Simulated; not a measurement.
# Y2S3 (P2_1/m): relaxation for a chemical potential

A reference phase for chemical potentials: Y2S3 (P2_1/m).

Method: plane-wave PAW DFT, PBEsol; relaxation of a reference phase for chemical potentials; PAW set soft_1.

## 1. Starting point

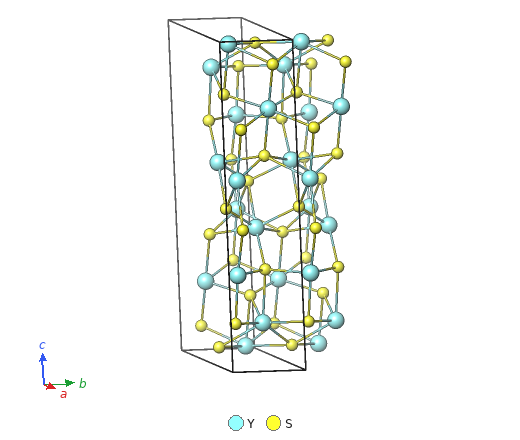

Start, viewed slightly off an axis; yttrium teal, sulfur yellow. 1×2×1 cells are drawn.

As a file:

```xyz
30
Lattice="10.2052 0.0000 0.0000 0.0000 4.0336 0.0000 -2.6559 0.0000 17.4297" Properties=species:S:1:pos:R:3 pbc="T T T"
Y     1.8726    3.0252    0.3572
Y     5.6767    1.0084   17.0725
Y     0.1259    3.0252    7.4982
Y     7.4233    1.0084    9.9315
Y     6.3924    3.0252   13.6180
Y     1.1569    1.0084    3.8117
Y    -0.0019    3.0252   12.5590
Y     7.5511    1.0084    4.8708
Y     3.9068    3.0252    6.9511
Y     3.6425    1.0084   10.4786
Y     5.2972    3.0252    1.9987
Y     2.2521    1.0084   15.4310
S    -1.0010    3.0252   10.0265
S     8.5502    1.0084    7.4032
S     0.4294    3.0252   15.2163
S     7.1199    1.0084    2.2134
S     3.7144    3.0252   16.8544
S     3.8348    1.0084    0.5754
S     5.7658    3.0252    4.9192
S     1.7835    1.0084   12.5106
S    -0.6386    3.0252    4.6720
S     8.1878    1.0084   12.7577
S     5.5756    3.0252   10.9975
S     1.9736    1.0084    6.4322
S     7.2480    3.0252   16.1100
S     0.3012    1.0084    1.3198
S     2.7705    3.0252    3.1743
S     4.7787    1.0084   14.2554
S     2.3434    3.0252    9.2630
S     5.2058    1.0084    8.1667
```

## 2. Reference phase

Lattice and positions are set free, within the symmetry that the program keeps.

Input file pbesol/input.yaml:

```yaml
crystal:
  lattice:
    - [10.2051799, 0.0, 0.0]
    - [0.0, 4.0335515, 0.0]
    - [-2.6559302, 0.0, 17.4297404]
  atoms:
    - { symbol: "Y", position: [0.18882634, 0.75, 0.02049649] }
    - { symbol: "Y", position: [0.81117366, 0.25, 0.97950351] }
    - { symbol: "Y", position: [0.12430139, 0.75, 0.43019717] }
    - { symbol: "Y", position: [0.87569861, 0.25, 0.56980283] }
    - { symbol: "Y", position: [0.82972478, 0.75, 0.78131047] }
    - { symbol: "Y", position: [0.17027522, 0.25, 0.21868953] }
    - { symbol: "Y", position: [0.18734354, 0.75, 0.72054924] }
    - { symbol: "Y", position: [0.81265646, 0.25, 0.27945076] }
    - { symbol: "Y", position: [0.48661205, 0.75, 0.39880834] }
    - { symbol: "Y", position: [0.51338795, 0.25, 0.60119166] }
    - { symbol: "Y", position: [0.54890949, 0.75, 0.11467272] }
    - { symbol: "Y", position: [0.45109051, 0.25, 0.88532728] }
    - { symbol: S, position: [0.05162712, 0.75, 0.57525459] }
    - { symbol: S, position: [0.94837288, 0.25, 0.42474541] }
    - { symbol: S, position: [0.26927806, 0.75, 0.87300842] }
    - { symbol: S, position: [0.73072194, 0.25, 0.12699158] }
    - { symbol: S, position: [0.61563511, 0.75, 0.96699001] }
    - { symbol: S, position: [0.38436489, 0.25, 0.03300999] }
    - { symbol: S, position: [0.63843466, 0.75, 0.28222952] }
    - { symbol: S, position: [0.36156534, 0.25, 0.71777048] }
    - { symbol: S, position: [0.00718769, 0.75, 0.26804989] }
    - { symbol: S, position: [0.99281231, 0.25, 0.73195011] }
    - { symbol: S, position: [0.71056416, 0.75, 0.63096428] }
    - { symbol: S, position: [0.28943584, 0.25, 0.36903572] }
    - { symbol: S, position: [0.95077477, 0.75, 0.92427986] }
    - { symbol: S, position: [0.04922523, 0.25, 0.07572014] }
    - { symbol: S, position: [0.31888013, 0.75, 0.18211985] }
    - { symbol: S, position: [0.68111987, 0.25, 0.81788015] }
    - { symbol: S, position: [0.36794323, 0.75, 0.53144994] }
    - { symbol: S, position: [0.63205677, 0.25, 0.46855006] }
basis:
  ecutwfc: 420
  xc_grid: 2
hamiltonian:
  xc: pbesol
  pseudopotentials: { kind: paw, paw: { folder: soft_1 }, xc_functional: pbe }
kpoints:
  mp_grid: { grid: [3, 7, 2] }
scf:
  occupations: { method: fermi_dirac, width: 0.01 }
  max_iter: 150
output:
  forces: true
  stress: true
relax:
  f_tol: 0.01
  max_steps: 60
  cell: {}
checkpoint:
  write: "../pbesol.run"
  compress: false
  write_wavefunctions: false
  write_every: 100000
```

Run with:

```sh
> dft run input.yaml --threads 4 --pin off --max-ram 6594MiB --backend cpu --events-out ev --progress --plain --runs-dir out
```

Numbers of over 12 decimals in the logs are rounded to 6 here.

The log of the run:

```text
[... repeated set-up lines and file paths are left out, and long positions are rounded to six places ...]
Engine: dft, aarch64-unknown-linux-gnu
Pseudopotentials: kind: paw
Pseudopotential: Y, paw, valence charge 11, recommended cutoff 420 eV (normal), soft_1/Y.paw
Pseudopotential: S, paw, valence charge 6, recommended cutoff 420 eV (normal), soft_1/S.paw
Functional definition: PBEsol
  exchange = pbesol_x
  correlation = pbesol_c
Crystal: 30 atoms, lattice volume = 717.462 Å³
Basis set: ecut = 420 eV, 14065 PW (Γ), exchange–correlation on 144×54×240 points (8 copies of the dense FFT grid, shifted against one another)
Bands: 150, of which v1, the nominal top of the filled ones, is band 120 counted from 1 (119 counted from 0)
Symmetry: 4 space group operations
Space group: P21/m (ITA 11), of the structure as read, at distance tolerance 9.0e-5 Å
k-points: 16 of 42
Non-local potential: Y, projectors of the file, l = 0: 3, l = 1: 2, l = 2: 2, l = 3: 1
Non-local potential: S, projectors of the file, l = 0: 2, l = 1: 2, l = 2: 1
PAW form: soft (Blöchl's): semilocal exchange-correlation on the pseudo side does not see the compensation charge
PAW frozen core: Y, regenerated for the run's functional, and the local potential with it (the file was generated under x = pbe(κ = 0.804, μ = 0.219515), c = pbe(β = 0.066725))
PAW frozen core: S, regenerated for the run's functional, and the local potential with it (the file was generated under x = pbe(κ = 0.804, μ = 0.219515), c = pbe(β = 0.066725))
PAW one-centre angular grid: Y, 590 points (default); XC on 64 Gauss nodes
PAW one-centre angular grid: S, 110 points (default); XC on 64 Gauss nodes
Initial density: superposition of atomic densities (chi_scale 0.1, normalization cell, long waves kept (reshape's long-wave potential 0.07 eV rms))
Initial wavefunctions: pseudopotential atomic-orbital guess
Functional: x = pbesol(κ = 0.804, μ = 0.123457), c = pbesol(β = 0.046)
SCF iter   1: F=—  HF=-61535.433335 eV  |F-HF|=—  |Δ(HF+E_count)|=         —  Δρ=2.84e-2  dr2=8.22e0  ethr=3.10e-3  ⟨swp⟩=7.4  Hψ=9987  notcnv=0  defer=98
preconditioner: auto → Resta (q_TF=auto, 2.273 Å⁻¹)  ε∞=5.7  [insulator: Δε(μ)=1.409 eV  Ē_g=7.673 eV  σ=0.010 eV  W_gap=1.00  n_scr=148 (ndim 8)  ℏωp=16.6 eV  f_vac=0.000  D(μ)=0.00/eV (n_scr^D=0)  ε∞_Penn≈5.7]
SCF iter   2: F=—  HF=-61533.843296 eV  |F-HF|=—  |Δ(HF+E_count)|=    1.59e0  Δρ=1.60e-2  dr2=2.80e0  ethr=3.10e-3  ⟨swp⟩=2.0  Hψ=2865  notcnv=0  defer=383
SCF iter   3: F=—  HF=-61533.363672 eV  |F-HF|=—  |Δ(HF+E_count)|=   4.80e-1  Δρ=3.47e-3  dr2=1.18e-1  ethr=1.17e-3  ⟨swp⟩=3.0  Hψ=3046  notcnv=0  defer=383
SCF iter   4: F=—  HF=-61533.381290 eV  |F-HF|=—  |Δ(HF+E_count)|=   1.76e-2  Δρ=1.12e-3  dr2=2.41e-2  ethr=4.91e-5  ⟨swp⟩=2.3  Hψ=3262  notcnv=0  defer=383
SCF iter   5: F=—  HF=-61533.384749 eV  |F-HF|=—  |Δ(HF+E_count)|=   3.46e-3  Δρ=4.40e-4  dr2=2.83e-3  ethr=1.01e-5  ⟨swp⟩=2.1  Hψ=3021  notcnv=0  defer=383
SCF iter   6: F=—  HF=-61533.386461 eV  |F-HF|=—  |Δ(HF+E_count)|=   1.71e-3  Δρ=2.18e-4  dr2=5.44e-4  ethr=1.18e-6  ⟨swp⟩=2.3  Hψ=3547  notcnv=0  defer=383
SCF iter   7: F=—  HF=-61533.386512 eV  |F-HF|=—  |Δ(HF+E_count)|=   5.13e-5  Δρ=5.27e-5  dr2=3.14e-5  ethr=2.27e-7  ⟨swp⟩=2.0  Hψ=3099  notcnv=0  defer=383
SCF iter   8: F=—  HF=-61533.387184 eV  |F-HF|=—  |Δ(HF+E_count)|=   6.72e-4  Δρ=2.30e-5  dr2=5.98e-6  ethr=1.31e-8  ⟨swp⟩=3.5  Hψ=4587  notcnv=0  defer=383
SCF iter   9: F=—  HF=-61533.387183 eV  |F-HF|=—  |Δ(HF+E_count)|=   2.50e-7  Δρ=5.57e-6  dr2=3.72e-7  ethr=2.49e-9  ⟨swp⟩=2.4  Hψ=3058  notcnv=0  defer=383
SCF iter  10: F=-61533.387184 eV  HF=-61533.387184 eV  |F-HF|=5.73e-9  |Δ(HF+E_count)|=   8.76e-8  Δρ=1.63e-6  dr2=2.70e-8  ethr=4.17e-11  ⟨swp⟩=5.0  Hψ=8320  notcnv=0
SCF 1 converged in 10 iterations: F = -61533.387184 eV  dr2 = 2.70e-8
  greatest PAW one-centre occupation: 0.992 electrons in one spin orbital (limit 2), on the Y atom at site 5 (counted from 0), in its partial waves of l = 0
relax step   1: F+E_penalty+E_count = -61533.38718358 eV  Δ(F+E_penalty+E_count) = +0.000e0 eV  max|allowed force component| = 8.042e-2 eV/Å  Δτ_max = 0.0000 Å  P = -2.630 GPa  Ω = 717.462 Å³  (10 SCF iters, dr2 threshold 1.00e-7 eV, accepted)
[... the SCF cycles and remarks between the steps are left out from here to the last step ...]
relax step   2: F+E_penalty+E_count = -61533.02448672 eV  Δ(F+E_penalty+E_count) = +3.627e-1 eV  max|allowed force component| = 3.816e-1 eV/Å  Δτ_max = 0.0807 Å  P = +4.841 GPa  Ω = 653.543 Å³  energy of the carried Pulay correction = +4.179e-3 eV  (7 SCF iters, dr2 threshold 3.00e-6 eV, rejected (line search))
relax step   3: F+E_penalty+E_count = -61533.60582225 eV  Δ(F+E_penalty+E_count) = -2.186e-1 eV  max|allowed force component| = 3.318e-2 eV/Å  Δτ_max = 0.0258 Å  P = -0.213 GPa  Ω = 693.520 Å³  energy of the carried Pulay correction = +1.521e-3 eV  (10 SCF iters, accepted)
relax step   4: F+E_penalty+E_count = -61533.60926233 eV  Δ(F+E_penalty+E_count) = -3.440e-3 eV  max|allowed force component| = 1.173e-2 eV/Å  Δτ_max = 0.0186 Å  P = -0.011 GPa  Ω = 691.020 Å³  energy of the carried Pulay correction = +1.683e-3 eV  (6 SCF iters, dr2 threshold 1.81e-7 eV, accepted)
relax step   5: F+E_penalty+E_count = -61533.60936991 eV  Δ(F+E_penalty+E_count) = -1.076e-4 eV  max|allowed force component| = 1.003e-2 eV/Å  Δτ_max = 0.0046 Å  P = -0.000 GPa  Ω = 691.008 Å³  energy of the carried Pulay correction = +1.683e-3 eV  (6 SCF iters, dr2 threshold 8.59e-9 eV, accepted)
relax step   6: F+E_penalty+E_count = -61533.60942818 eV  Δ(F+E_penalty+E_count) = -5.827e-5 eV  max|allowed force component| = 3.375e-3 eV/Å  Δτ_max = 0.0028 Å  P = +0.000 GPa  Ω = 690.999 Å³  energy of the carried Pulay correction = +1.684e-3 eV  (6 SCF iters, dr2 threshold 6.29e-9 eV, accepted)
Initial wavefunctions: pseudopotential atomic-orbital guess (no wavefunctions were taken with the density)
iter 1 solved again at ethr=1.87e-7 eV; its pass at ethr=3.10e-3 eV (dr2=4.49e-4 eV) is discarded
SCF iter   1: F=—  HF=-61533.607186 eV  |F-HF|=—  |Δ(HF+E_count)|=         —  Δρ=2.34e-5  dr2=4.02e-7  ethr=1.87e-7  ⟨swp⟩=5.3  Hψ=18804  notcnv=0
SCF iter   2: F=—  HF=-61533.607766 eV  |F-HF|=—  |Δ(HF+E_count)|=   5.80e-4  Δρ=1.23e-5  dr2=1.14e-7  ethr=1.67e-10  ⟨swp⟩=3.2  Hψ=5286  notcnv=0
SCF iter   3: F=—  HF=-61533.607766 eV  |F-HF|=—  |Δ(HF+E_count)|=   5.06e-7  Δρ=1.09e-6  dr2=9.58e-9  ethr=4.74e-11  ⟨swp⟩=2.0  Hψ=3552  notcnv=0
SCF iter   4: F=—  HF=-61533.607766 eV  |F-HF|=—  |Δ(HF+E_count)|=   1.14e-9  Δρ=3.27e-7  dr2=8.03e-10  ethr=3.99e-12  ⟨swp⟩=2.0  Hψ=3536  notcnv=0
SCF iter   5: F=-61533.607766 eV  HF=-61533.607766 eV  |F-HF|=1.46e-11  |Δ(HF+E_count)|=  1.09e-10  Δρ=5.95e-8  dr2=1.60e-11  ethr=1.00e-12  ⟨swp⟩=5.0  Hψ=8230  notcnv=0
SCF 7 converged in 5 iterations: F = -61533.607766 eV  dr2 = 1.60e-11
relax step   7: F+E_penalty+E_count = -61533.60776642 eV  Δ(F+E_penalty+E_count) = +1.662e-3 eV  max|allowed force component| = 3.375e-3 eV/Å  Δτ_max = 0.0000 Å  P = +0.001 GPa  Ω = 690.999 Å³  stress off target by 6.82e-3 GPa  SCF on the basis re-selected at this cell (its energy is not comparable with the rows above)  (5 SCF iters)
basis re-selected at this cell: Δ(F+E_penalty+E_count) = +1.662e-3 eV, ΔP = +0.000 GPa vs the last step (what re-selecting the basis moved, of the pressure what is left beyond the Pulay correction that the steps carried, after the strain that the cell walked [...]
SCF converged after 5 iterations
Free energy (F): -61533.607766 eV
Harris-Foulkes:  -61533.607766 eV  (|F-HF|=1.46e-11)
Internal energy: -61533.607766 eV  (E = F + TS)
E sigma→0 (E₀):  -61533.607766 eV
Fermi energy:    8.358050 eV
--- Per-component energies (eV) ---
  E_band       = -1377.411627
  E_kinetic    = 5717.754685
  E_local      = -9799.816981  (includes V_loc(G=0)·N_el)
  E_nonlocal   = 948.341036
  E_hartree    = 3188.757191
  E_xc         = -3737.182914
  E_vxc        = -3979.331643  (∫ρ·V_xc dr)
  E_paw        = -43822.124518  (= ΣΔE_a)
  E_vpaw       = -641.873339  (= ΣTr[D̂ρ^β])
  E_aug_tail   = 0.000278  (compensation charges beyond the density's cutoff)
  E_ewald      = -14032.236911
  E_core_change = 2.900369  (= ΣΔE_core)
  E_smearing   = -0.000000  (= −TS)
  E_closure    = -0.000000  (closes the sum)
  Σ components = -61533.607766   (vs F -61533.607766, Δ=0.00e0)
--- Forces (eV/Å), atoms counted from 1 ---
  atom   1  Y      0.00020709     0.00000000     0.00165861
  atom   2  Y     -0.00020709    -0.00000000    -0.00165861
  atom   3  Y      0.00015185    -0.00000000    -0.00053366
  atom   4  Y     -0.00015185     0.00000000     0.00053366
  atom   5  Y      0.00004848     0.00000000     0.00094700
  atom   6  Y     -0.00004848    -0.00000000    -0.00094700
  atom   7  Y     -0.00172454    -0.00000000    -0.00021478
  atom   8  Y      0.00172454     0.00000000     0.00021478
  atom   9  Y     -0.00028232    -0.00000000     0.00040419
  atom  10  Y      0.00028232     0.00000000    -0.00040419
  atom  11  Y     -0.00145784    -0.00000000    -0.00337503
  atom  12  Y      0.00145784     0.00000000     0.00337503
  atom  13  S      0.00042017     0.00000000     0.00053297
  atom  14  S     -0.00042017    -0.00000000    -0.00053297
  atom  15  S     -0.00050301    -0.00000000    -0.00104858
  atom  16  S      0.00050301     0.00000000     0.00104858
  atom  17  S     -0.00062121    -0.00000000     0.00062553
  atom  18  S      0.00062121     0.00000000    -0.00062553
  atom  19  S     -0.00045861     0.00000000     0.00123870
  atom  20  S      0.00045861    -0.00000000    -0.00123870
  atom  21  S     -0.00073253    -0.00000000     0.00042690
  atom  22  S      0.00073253     0.00000000    -0.00042690
  atom  23  S      0.00058502     0.00000000    -0.00213186
  atom  24  S     -0.00058502    -0.00000000     0.00213186
  atom  25  S      0.00025987    -0.00000000    -0.00017367
  atom  26  S     -0.00025987     0.00000000     0.00017367
  atom  27  S     -0.00054928    -0.00000000    -0.00042876
  atom  28  S      0.00054928     0.00000000     0.00042876
  atom  29  S      0.00095935     0.00000000    -0.00048727
  atom  30  S     -0.00095935    -0.00000000     0.00048727
  max |Σ_I F_I| component: 3.25e-19 eV/Å
--- Stress (GPa, compression-positive) ---
        0.001674       0.000000      -0.004676
        0.000000      -0.002556      -0.000000
       -0.004676      -0.000000       0.002576
  P = ⅓ Tr σ = 0.0006 GPa (0.006 kbar)
--- Relaxed structure (6 steps of the walk, 5 accepted, 1 SCFs on fresh bases) ---
  F+E_penalty+E_count = -61533.60776642 eV   max|allowed force component| = 3.375e-3 eV/Å   (the final SCF, on the basis selected at the relaxed cell)
  cell:  # Å, volume = 690.9986 Å³
    - [10.094780, 0, 0.0028714]
    - [0, 3.981353, 0]
    - [-2.622294, 0, 17.192170]
  atoms:
    - { symbol: Y, position: [0.189494, 0.75, 0.021309] }
    - { symbol: Y, position: [0.810506, 0.25, 0.978691] }
    - { symbol: Y, position: [0.124333, 0.75, 0.430195] }
    - { symbol: Y, position: [0.875667, 0.25, 0.569805] }
    - { symbol: Y, position: [0.830618, 0.75, 0.780788] }
    - { symbol: Y, position: [0.169382, 0.25, 0.219212] }
    - { symbol: Y, position: [0.188196, 0.75, 0.720515] }
    - { symbol: Y, position: [0.811804, 0.25, 0.279485] }
    - { symbol: Y, position: [0.484789, 0.75, 0.398062] }
    - { symbol: Y, position: [0.515211, 0.25, 0.601938] }
    - { symbol: Y, position: [0.549635, 0.75, 0.115081] }
    - { symbol: Y, position: [0.450365, 0.25, 0.884919] }
    - { symbol: S, position: [0.053049, 0.75, 0.575098] }
    - { symbol: S, position: [0.946951, 0.25, 0.424902] }
    - { symbol: S, position: [0.266813, 0.75, 0.873827] }
    - { symbol: S, position: [0.733187, 0.25, 0.126173] }
    - { symbol: S, position: [0.614488, 0.75, 0.966071] }
    - { symbol: S, position: [0.385512, 0.25, 0.033929] }
    - { symbol: S, position: [0.636293, 0.75, 0.280623] }
    - { symbol: S, position: [0.363707, 0.25, 0.719377] }
    - { symbol: S, position: [0.006348, 0.75, 0.268111] }
    - { symbol: S, position: [0.993652, 0.25, 0.731889] }
    - { symbol: S, position: [0.711967, 0.75, 0.629467] }
    - { symbol: S, position: [0.288033, 0.25, 0.370533] }
    - { symbol: S, position: [0.952336, 0.75, 0.924028] }
    - { symbol: S, position: [0.047664, 0.25, 0.075972] }
    - { symbol: S, position: [0.320045, 0.75, 0.183218] }
    - { symbol: S, position: [0.679955, 0.25, 0.816782] }
    - { symbol: S, position: [0.367574, 0.75, 0.532486] }
    - { symbol: S, position: [0.632426, 0.25, 0.467514] }
```

Wall time 3.6 min (4 threads of Arm Neoverse V1, shared host); peak memory 2.9 GiB; 14 min of CPU time.

The steps of the relaxation:

```csv
step,energy less that of the first step (eV),largest force component (eV/Å),pressure (GPa),volume (Å³)
1,0.0000,0.0804,-2.63,717.46
2,0.3627,0.3816,4.84,653.54
3,-0.2186,0.0332,-0.21,693.52
4,-0.2221,0.0117,-0.01,691.02
5,-0.2222,0.0100,0.00,691.01
6,-0.2222,0.0034,0.00,691.00
7*,-0.2206,0.0034,0.00,691.00
```

Relaxation steps marked * repeat the geometry before them on a plane-wave basis chosen anew for their cell, so energy and pressure can jump there. Relaxation step 2 was tried and not accepted.

The run keeps the 4 symmetry operations that it works with, so distortions that break them were not tested.

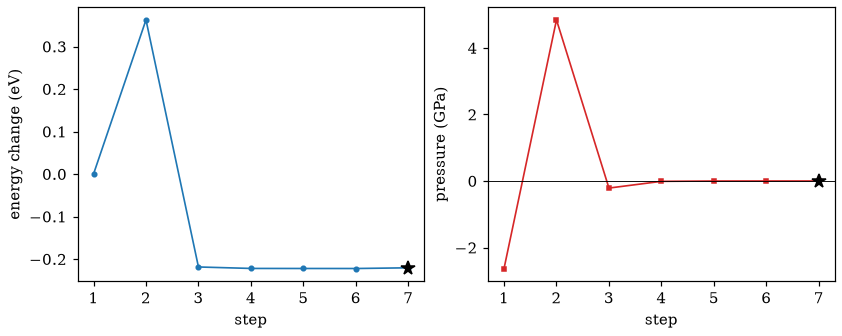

Energy and pressure along the relaxation. Stars mark steps on a basis chosen anew.

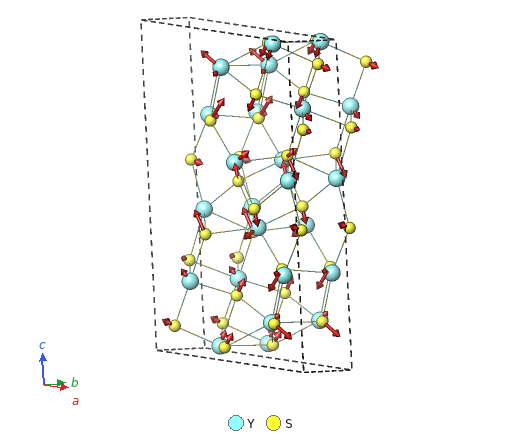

Displacements in the relaxation, exaggerated, measured against the changing cell; the longest in the cell stands for 0.03 Å. 1×2×1 cells are drawn.

```csv
cell as run,before,after,change
a (Å),10.205,10.095,-1.1 %
b (Å),4.034,3.981,-1.3 %
c (Å),17.631,17.391,-1.4 %
volume (Å³/atom),23.92,23.03,-3.7 %
```

The atoms that moved most (Å, as changes of fractional coordinates times the final cell):

```csv
atom,dx,dy,dz,length
S19,-0.017,0.000,-0.028,0.033
S20,0.017,0.000,0.028,0.033
S23,0.018,0.000,-0.026,0.031
S24,-0.018,0.000,0.026,0.031
S16,0.027,0.000,-0.014,0.030
S15,-0.027,0.000,0.014,0.030
S28,-0.009,0.000,-0.019,0.021
S27,0.009,0.000,0.019,0.021
```

Final coordinates:

```xyz
30
Lattice="10.0948 0.0000 0.0029 0.0000 3.9814 0.0000 -2.6223 0.0000 17.1922" Properties=species:S:1:pos:R:3 pbc="T T T"
Y     1.8570    2.9860    0.3669
Y     5.6155    0.9953   16.8281
Y     0.1270    2.9860    7.3963
Y     7.3455    0.9953    9.7987
Y     6.3375    2.9860   13.4258
Y     1.1350    0.9953    3.7692
Y     0.0104    2.9860   12.3878
Y     7.4621    0.9953    4.8073
Y     3.8500    2.9860    6.8449
Y     3.6225    0.9953   10.3501
Y     5.2467    2.9860    1.9801
Y     2.2258    0.9953   15.2150
S    -0.9726    2.9860    9.8873
S     8.4450    0.9953    7.3077
S     0.4020    2.9860   15.0237
S     7.0705    0.9953    2.1713
S     3.6698    2.9860   16.6106
S     3.8027    0.9953    0.5844
S     5.6874    2.9860    4.8263
S     1.7851    0.9953   12.3687
S    -0.6390    2.9860    4.6094
S     8.1115    0.9953   12.5856
S     5.5365    2.9860   10.8239
S     1.9360    0.9953    6.3711
S     7.1906    2.9860   15.8888
S     0.2819    0.9953    1.3063
S     2.7503    2.9860    3.1508
S     4.7222    0.9953   14.0442
S     2.3142    2.9860    9.1556
S     5.1582    0.9953    8.0394
```

This step gave:

| Quantity | Value |
| --- | --- |
| energy per atom on the program's zero | -2051.1203 eV |

The relaxation ends with a largest force component of 0.0034 eV/Å and a pressure of 0.00 GPa.

## 3. What came out

```
formation energy from Y (hcp) and S (Pnnm) : -2.156 eV/atom
volume per atom, start and end             : 23.92 and 23.03 Å³
cell vectors at the end, lengths           : 10.095, 3.981, 17.391 Å
```

In words: The cell shrank by 3.7 % in volume. From the first step to the last the energy fell by 0.221 eV, across changes of basis, and the largest move was 0.033 Å (S19 and 1 other atom alike). The energy per atom is on the program's own zero and has a meaning only in differences between runs alike.

[Logs are printed without paths, hosts, clocks, repeated set-up lines and the standing remarks that a program may print on its own settings, such as how far it seeks lower states.]

[Elemental Th, Pa, Ac and Ra were run at their measured lattice, without relaxation.]

[Hosts, paths, dates, database ids (printed as entryN), source tags and the programs' standing remarks are cut or masked in the printed files.]
